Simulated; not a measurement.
## CaTiO3 (I4/mcm): band gap by G0W0 on HSE06

How far does one-shot GW move the HSE06 gap of CaTiO3 (I4/mcm)?

Method: HSE06, then G0W0 on it, plane waves, PAW, in the unnamed code.

### Step 1. The starting structure

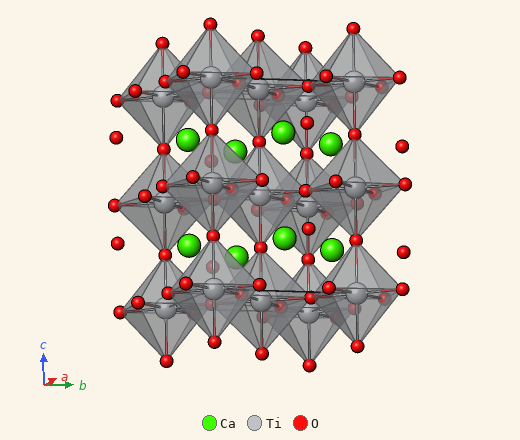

The cell as given, slightly off an axis (calcium green, titanium light grey, oxygen red). This picture shows the conventional cell, with its axes. Some periodic images of atoms are drawn too.

As a file:

```cif
data_structure
_symmetry_space_group_name_H-M 'I4/mcm'
_symmetry_Int_Tables_number 140
_cell_length_a 5.4984
_cell_length_b 5.4984
_cell_length_c 7.7828
_cell_angle_alpha 90.000
_cell_angle_beta 90.000
_cell_angle_gamma 90.000
_cell_volume 235.29
loop_
_atom_site_label
_atom_site_type_symbol
_atom_site_symmetry_multiplicity
_atom_site_Wyckoff_symbol
_atom_site_fract_x
_atom_site_fract_y
_atom_site_fract_z
_atom_site_occupancy
Ca1 Ca 4 b 0.00000 0.50000 0.25000 1
Ti1 Ti 4 c 0.00000 0.00000 0.00000 1
O1 O 4 a 0.00000 0.00000 0.25000 1
O2 O 8 h 0.22840 0.72840 0.00000 1
```

The cell and positions come from the Crystallography Open Database and are kept as given unless a step says otherwise.

The logs state that the PAW files were generated under PBE.

### Step 2. The starting point: HSE06

HSE06 mixes in a quarter of exact exchange at short range.

This step: DFT, HSE06, plane waves, PAW; PAW set soft_1.

Input file input.yaml:

```yaml
crystal:
  lattice:
    - [-2.7492, 2.7492, 3.8914]
    - [2.7492, -2.7492, 3.8914]
    - [2.7492, 2.7492, -3.8914]
  atoms:
    - { symbol: Ca, position: [0.75, 0.25, 0.5] }
    - { symbol: Ca, position: [0.25, 0.75, 0.5] }
    - { symbol: Ti, position: [0.0, 0.0, 0.0] }
    - { symbol: Ti, position: [0.5, 0.5, 0.0] }
    - { symbol: O, position: [0.25, 0.25, 0.0] }
    - { symbol: O, position: [0.75, 0.75, 0.0] }
    - { symbol: O, position: [0.7284, 0.2284, 0.9568] }
    - { symbol: O, position: [0.2284, 0.2716, 0.5] }
    - { symbol: O, position: [0.2716, 0.7716, 0.0432] }
    - { symbol: O, position: [0.7716, 0.7284, 0.5] }
kpoints:
  mp_grid: { grid: [4, 4, 4] }
  band_path:
    path:
      - [0.0, 0.0, 0.0]
      - [0.0, 0.0, 0.5]
      - [0.25, 0.25, 0.25]
      - [0.0, 0.5, 0.0]
      - [0.5, 0.5, -0.5]
      - [0.37477884, 0.62522116, -0.37477884]
      - [-0.37477884, 0.37477884, 0.37477884]
      - [-0.24955767, 0.24955767, 0.5]
      - [0.0, 0.0, 0.1]
    npoints: 1
hamiltonian:
  xc: hse06
  pseudopotentials: { kind: paw, paw: { folder: soft_1 } }
scf:
  occupations: { method: fixed }
  n_extra_bands: 7
output:
  eigenvalues: true
```

Launch:

```bash
$ dft run input.yaml --threads 4 --pin off --max-ram 138240MiB --backend cuda --events-out ev --progress --plain --runs-dir out --devices 1 --max-vram 26GiB
```

Numbers of over 12 decimals in the logs are rounded to 6 here.

Log:

```text
scf.n_extra_bands = 7 over 40 filled bands (N_el = 80.0): the run solves 47 bands
GPUs: using 1 of 1 available (devices: 1).
Engine: dft, x86_64-unknown-linux-gnu
Pseudopotentials: kind: paw
Pseudopotential: Ca, paw, valence charge 10, recommended cutoff 420 eV (normal), soft_1/Ca.paw
Pseudopotential: Ti, paw, valence charge 12, recommended cutoff 420 eV (normal), soft_1/Ti.paw
Pseudopotential: O, paw, valence charge 6, recommended cutoff 420 eV (normal), soft_1/O.paw
Functional definition: HSE06
  parameter a = 0.25
  parameter omega = 0.11/bohr
  exchange = pbe_x - a*pbe_x_sr(omega) + a*exact_x_sr(omega)
  correlation = pbe_c
davidson cushion auto → on  (no smearing: the cushion is to keep the highest requested band from converging to the state above it; pin scf.eigensolver.cushion to override)
device memory: the entry about to start is reckoned to put 3.3 GiB on a device that reports 44.4 GiB free (of which the cap on the GPU budget leaves the run 26.0 GiB)
GPU FFT provider: cuFFT
GPU libraries: cuBLAS 13.8.2, cuFFT 12.4.0, cuSOLVER 12.3.4
Crystal: 10 atoms, lattice volume = 117.646 Å³
Basis set: ecut = 420 eV, 2277 PW (Γ)
Bands: 47, of which v1, the nominal top of the filled ones, is band 40 counted from 1 (39 counted from 0)
Symmetry: 16 space group operations
Space group: I4/mcm (ITA 140), of the structure as read, at distance tolerance 4.9e-5 Å
k-points: 13 of 64
Non-local potential: Ca, projectors of the file, l = 0: 3, l = 1: 2, l = 2: 2
Non-local potential: Ti, projectors of the file, l = 0: 3, l = 1: 2, l = 2: 3, l = 3: 1
Non-local potential: O, projectors of the file, l = 0: 2, l = 1: 2, l = 2: 1
PAW form: soft (Blöchl's): semilocal exchange-correlation on the pseudo side does not see the compensation charge
PAW frozen core: Ca, regenerated for the run's functional, and the local potential with it (the file was generated under x = pbe(κ = 0.804, μ = 0.219515), c = pbe(β = 0.066725))
PAW frozen core: Ti, regenerated for the run's functional, and the local potential with it (the file was generated under x = pbe(κ = 0.804, μ = 0.219515), c = pbe(β = 0.066725))
PAW frozen core: O, regenerated for the run's functional, and the local potential with it (the file was generated under x = pbe(κ = 0.804, μ = 0.219515), c = pbe(β = 0.066725))
PAW one-centre angular grid: Ca, 110 points (default); XC on 64 Gauss nodes
PAW one-centre angular grid: Ti, 590 points (default); XC on 64 Gauss nodes
PAW one-centre angular grid: O, 110 points (default); XC on 96 Gauss nodes
Initial density: superposition of atomic densities (chi_scale 0.1, normalization cell, long waves kept (reshape's long-wave potential 0.00 eV rms))
Initial wavefunctions: pseudopotential atomic-orbital guess
GPU buffer pool allocated for 64000 grid points (all kernels)
GPU transforms: local potential and band sums: pruned to the plane-wave sphere, on 40×40×40
Functional: x = pbe(κ = 0.804, μ = 0.219515), c = pbe(β = 0.066725), warm-up for x = pbe(κ = 0.804, μ = 0.219515) + 0.25 (exact − pbe) at short range (hse, ω = 0.207870 Å⁻¹), c = pbe(β = 0.066725); HSE06 as pw.x's `hse` composes it (authors' and Libxc's form: `xc: wpbeh`)
SCF iter   1: F=—  HF=-12053.467189 eV  |F-HF|=—  |Δ(HF+E_count)|=         —  Δρ=4.94e-2  dr2=2.40e0  ethr=1.00e-1  ⟨swp⟩=3.8  Hψ=1790  notcnv=0
preconditioner: auto → none  [insulator: Δε(μ)=2.159 eV  Ē_g=13.273 eV  n_scr=26 (ndim 8)  ℏωp=26.5 eV  f_vac=0.000]
SCF iter   2: F=—  HF=-12053.821090 eV  |F-HF|=—  |Δ(HF+E_count)|=   3.54e-1  Δρ=3.27e-2  dr2=9.41e-1  ethr=2.99e-3  ⟨swp⟩=5.7  Hψ=2108  notcnv=0
SCF iter   3: F=—  HF=-12054.064260 eV  |F-HF|=—  |Δ(HF+E_count)|=   2.43e-1  Δρ=3.66e-2  dr2=1.67e0  ethr=1.18e-3  ⟨swp⟩=4.2  Hψ=2035  notcnv=0
iter 4 solved again at ethr=7.37e-5 eV; its pass at ethr=1.18e-3 eV (dr2=5.89e-2 eV) is discarded
SCF iter   4: F=—  HF=-12053.800880 eV  |F-HF|=—  |Δ(HF+E_count)|=   2.63e-1  Δρ=7.54e-3  dr2=5.33e-2  ethr=7.37e-5  ⟨swp⟩=4.1  Hψ=3110  notcnv=0  defer=1
eigensolver tolerance schedule: the retry pair's looser diagonalisation over-reported the residual by 0.11 of it (diagonalisation noise at 0.11 of the residual, at the tolerance the schedule requests for it); recorded, not acted on — ethr = c·dr2/N_el stays at c = 1.0e-1
SCF iter   5: F=—  HF=-12053.818110 eV  |F-HF|=—  |Δ(HF+E_count)|=   1.72e-2  Δρ=6.27e-3  dr2=6.06e-2  ethr=6.67e-5  ⟨swp⟩=4.8  Hψ=1955  notcnv=0
SCF iter   6: F=—  HF=-12053.796152 eV  |F-HF|=—  |Δ(HF+E_count)|=   2.20e-2  Δρ=2.01e-3  dr2=5.93e-3  ethr=6.67e-5  ⟨swp⟩=3.6  Hψ=1570  notcnv=0  defer=3
SCF iter   7: F=—  HF=-12053.794485 eV  |F-HF|=—  |Δ(HF+E_count)|=   1.67e-3  Δρ=8.32e-4  dr2=8.93e-4  ethr=7.41e-6  ⟨swp⟩=4.4  Hψ=1689  notcnv=0  defer=1
SCF iter   8: F=-12053.794135 eV  HF=-12053.794311 eV  |F-HF|=1.77e-4  |Δ(HF+E_count)|=   1.73e-4  Δρ=3.64e-4  dr2=1.96e-4  ethr=1.12e-6  ⟨swp⟩=3.3  Hψ=1467  notcnv=0  defer=1
SCF 1 stopped early in 8 iterations: F = -12053.794135 eV  dr2 = 1.96e-4
  greatest PAW one-centre occupation: 0.999 electrons in one spin orbital (limit 2), on the Ti atom at site 3 (counted from 0), in its partial waves of l = 0
device memory: the entry about to start is reckoned to put 3.8 GiB on a device that reports 44.3 GiB free (of which the cap on the GPU budget leaves the run 26.0 GiB)
GPU FFT provider: cuFFT
GPU libraries: cuBLAS 13.8.2, cuFFT 12.4.0, cuSOLVER 12.3.4
Initial density: handed on by an earlier stage of this run
Initial wavefunctions: those handed on with the density
GPU buffer pool allocated for 64000 grid points (all kernels)
GPU transforms: local potential and band sums: pruned to the plane-wave sphere, on 40×40×40
Functional: x = pbe(κ = 0.804, μ = 0.219515) + 0.25 (exact − pbe) at short range (hse, ω = 0.207870 Å⁻¹), c = pbe(β = 0.066725); HSE06 as pw.x's `hse` composes it (authors' and Libxc's form: `xc: wpbeh`)
Exchange kernel: α = 0.2500, screened, ω = 0.2079 Å⁻¹, Wigner–Seitz truncation, v(0) = 1045.9639 eV·Å³, q-mesh 4×4×4, nearest image of the exchange supercell L = 21.99 Å, pair-density grid 24×24×24, without the augmentation charges, whose exchange is taken in its separable form by FFT convolution over the k-point mesh (sized by the pseudopotential files, 32×32×30 at the most), smooth part of the exact exchange by density-matrix convolution in up to 3.43 GiB of GPU memory as planned if the GPU has room (build and FFT work areas not counted)
Frozen-core exchange: fock
SCF iter   1: F=—  HF=-12053.812120 eV  |F-HF|=—  |Δ(HF+E_count)|=         —  Δρ=2.61e-2  dr2=1.18e0  ethr=2.45e-6  ⟨swp⟩=8.6  Hψ=3572  notcnv=0
preconditioner: auto → none  [insulator: Δε(μ)=4.219 eV  Ē_g=15.500 eV  n_scr=26 (ndim 8)  ℏωp=26.5 eV  f_vac=0.001]
[...]
SCF iter   5: F=—  HF=-12053.549116 eV  |F-HF|=—  |Δ(HF+E_count)|=   1.28e-3  Δρ=1.27e-3  dr2=1.45e-3  ethr=1.60e-6  ⟨swp⟩=4.2  Hψ=1879  notcnv=0  defer=1
SCF iter   6: F=-12053.548721 eV  HF=-12053.548767 eV  |F-HF|=4.60e-5  |Δ(HF+E_count)|=   3.49e-4  Δρ=2.44e-4  dr2=6.17e-5  ethr=1.60e-6  ⟨swp⟩=3.8  Hψ=1624  notcnv=0
SCF 2 stopped early in 6 iterations: F = -12053.548721 eV  dr2 = 6.17e-5
hybrid outer 1: dexx = +7.470e-2 eV, tail = 2.77e-4 eV
GPU FFT provider: cuFFT
GPU libraries: cuBLAS 13.8.2, cuFFT 12.4.0, cuSOLVER 12.3.4
GPU buffer pool allocated for 64000 grid points (all kernels)
GPU transforms: local potential and band sums: pruned to the plane-wave sphere, on 40×40×40
Exchange kernel: α = 0.2500, screened, ω = 0.2079 Å⁻¹, Wigner–Seitz truncation, v(0) = 1045.9639 eV·Å³, q-mesh 4×4×4, nearest image of the exchange supercell L = 21.99 Å, pair-density grid 24×24×24, without the augmentation charges, whose exchange is taken in its separable form by FFT convolution over the k-point mesh (sized by the pseudopotential files, 32×32×30 at the most), smooth part of the exact exchange by density-matrix convolution in up to 3.43 GiB of GPU memory as planned if the GPU has room (build and FFT work areas not counted)
Frozen-core exchange: fock
SCF iter   1: F=—  HF=-12053.547571 eV  |F-HF|=—  |Δ(HF+E_count)|=         —  Δρ=2.43e-4  dr2=6.23e-5  ethr=1.73e-6  ⟨swp⟩=3.5  Hψ=1463  notcnv=0
preconditioner: auto → none  [insulator: Δε(μ)=3.423 eV  Ē_g=14.796 eV  n_scr=26 (ndim 8)  ℏωp=26.5 eV  f_vac=0.002]
SCF iter   2: F=—  HF=-12053.547560 eV  |F-HF|=—  |Δ(HF+E_count)|=   1.14e-5  Δρ=9.37e-5  dr2=8.73e-6  ethr=7.50e-8  ⟨swp⟩=4.1  Hψ=1757  notcnv=0
SCF iter   3: F=—  HF=-12053.547559 eV  |F-HF|=—  |Δ(HF+E_count)|=   4.67e-7  Δρ=5.03e-5  dr2=4.04e-6  ethr=8.06e-9  ⟨swp⟩=4.2  Hψ=1971  notcnv=0
SCF iter   4: F=—  HF=-12053.547566 eV  |F-HF|=—  |Δ(HF+E_count)|=   6.96e-6  Δρ=3.64e-5  dr2=1.36e-6  ethr=4.16e-9  ⟨swp⟩=5.2  Hψ=2032  notcnv=0  defer=1
SCF iter   5: F=—  HF=-12053.547566 eV  |F-HF|=—  |Δ(HF+E_count)|=   3.08e-7  Δρ=1.19e-5  dr2=2.10e-7  ethr=1.61e-9  ⟨swp⟩=3.4  Hψ=1431  notcnv=0
SCF iter   6: F=—  HF=-12053.547567 eV  |F-HF|=—  |Δ(HF+E_count)|=   6.48e-7  Δρ=1.90e-5  dr2=4.04e-7  ethr=1.66e-10  ⟨swp⟩=5.7  Hψ=1937  notcnv=0  defer=1
iter 7 solved again at ethr=1.08e-11 eV; its pass at ethr=1.66e-10 eV (dr2=8.65e-9 eV) is discarded
SCF iter   7: F=-12053.547567 eV  HF=-12053.547567 eV  |F-HF|=7.91e-9  |Δ(HF+E_count)|=   1.01e-7  Δρ=2.85e-6  dr2=1.07e-8  ethr=1.08e-11  ⟨swp⟩=2.8  Hψ=3178  notcnv=0
SCF 3 converged in 7 iterations: F = -12053.547567 eV  dr2 = 1.07e-8
hybrid outer 2: dexx = +9.899e-6 eV, tail = 1.07e-7 eV, Δε = 5.84e-3 eV (about 1.23e-4 eV left of the loop's levels)
the search or the solves at the SCF's close seem to have found levels that the self-consistency loop had missed (the run counts 2). By its estimate they hold under 1e-12 electrons; where the run keeps them, the occupations were computed again with them
device memory: the entry about to start is reckoned to put 1.0 GiB on a device that reports 44.3 GiB free (of which the cap on the GPU budget leaves the run 26.0 GiB)
NSCF: frozen V_eff on 9 k-points
hybrid SCF converged: 2 outer / 13 inner (+8 warm-up), last move |dexx| = 9.90e-6 eV, tail = 1.07e-7 eV
Stability not checked: this state was not tested for a lower state beside it, because the functional holds exact exchange (a hybrid, or Hartree-Fock), whose exchange loop this test does not read (fock_operator; see scf.lower_state_search)
Free energy (F): -12053.547567 eV
Frozen-core exchange: fock
Harris-Foulkes:  -12053.547567 eV  (|F-HF|=7.91e-9)
Internal energy: -12053.547567 eV  (E = F + TS)
E sigma→0 (E₀):  -12053.547567 eV
Fermi energy:    7.957241 eV
--- Per-component energies (eV) ---
  E_band       = -767.069863
  E_kinetic    = 2081.613401
  E_local      = -5043.113743  (includes V_loc(G=0)·N_el)
  E_nonlocal   = 592.391411
  E_hartree    = 1836.759862
  E_xc         = -740.911964
  E_vxc        = -926.353066  (∫ρ·V_xc dr)
  E_exx        = -253.279130  (= α·E_x^exact, valence–valence)
  E_paw        = -4713.274775  (= ΣΔE_a)
  E_vpaw       = -638.574058  (= ΣTr[D̂ρ^β])
  E_aug_tail   = 0.004448  (compensation charges beyond the density's cutoff)
  E_ewald      = -5812.928791
  E_core_change = -0.808285  (= ΣΔE_core)
  E_smearing   = -0.000000  (= −TS)
  E_closure    = -0.000000  (closes the sum)
  Σ components = -12053.547567   (vs F -12053.547567, Δ=-1.82e-12)
--- Band table (eV; the first three rows and the last of 13) ---
  k-point 0: bands = [... 36 lower, 7.5104, 7.8254, 7.9572, 7.9572, 11.3746, 11.3746, 11.3882, 13.5906, ... 3 higher]
  k-point 1: bands = [... 36 lower, 7.2497, 7.2812, 7.2929, 7.9376, 11.4526, 12.4508, 12.4747, 13.5647, ... 3 higher]
  k-point 2: bands = [... 36 lower, 6.1442, 7.1824, 7.2012, 7.9021, 11.5385, 13.3411, 13.3825, 13.3972, ... 3 higher]
  k-point 12: bands = [... 36 lower, 6.0255, 7.2356, 7.2356, 7.8304, 11.5677, 13.3334, 13.3334, 13.5539, ... 3 higher]
```

Run time: 22 s. Hardware: 1 × NVIDIA H100 80GB HBM3 (shared by 3 runs) with 4 threads of AMD EPYC 7R13 (Zen 3), shared host; peak memory 1.4 GiB; 61 s of CPU time.

This step gave:

```yaml
gap: 3.417 eV
valence_top_at: Γ
conduction_bottom_at: Γ
least_direct_gap: 3.417 eV
exact_exchange_fraction: 0.25
```

Over mesh and listed points the gap is 3.417 eV, direct, at k = Γ.

[end of part 1 of 2]

[Paths, hosts, dates, memory and timing lines, banners, echoed tables and standing remarks are left out of the program output.]

[Logs are printed without paths, hosts, clocks, repeated set-up lines and the standing remarks that a program may print on its own settings, such as how far it seeks lower states.]

[Runs of the session that timed out or met a known fault of the program may be left out.]

[Cells called generated may have been cut or substituted from an entry of the Crystallography Open Database or the Materials Project.]

[Hosts, paths, dates, database ids (printed as entryN), source tags and the programs' standing remarks are cut or masked in the printed files.]

[Where an RPA ε∞ is given, it is that of the G0W0 mesh and is not shown converged in it. Names of k-points follow the symmetry that the program found, which can be lower than the space group named. Band edges on a path are those of the sampled points; other points can move an edge, and change direct to indirect where valleys lie close.]

[Hybrid gaps are those of their k-mesh and are not shown converged in it.]
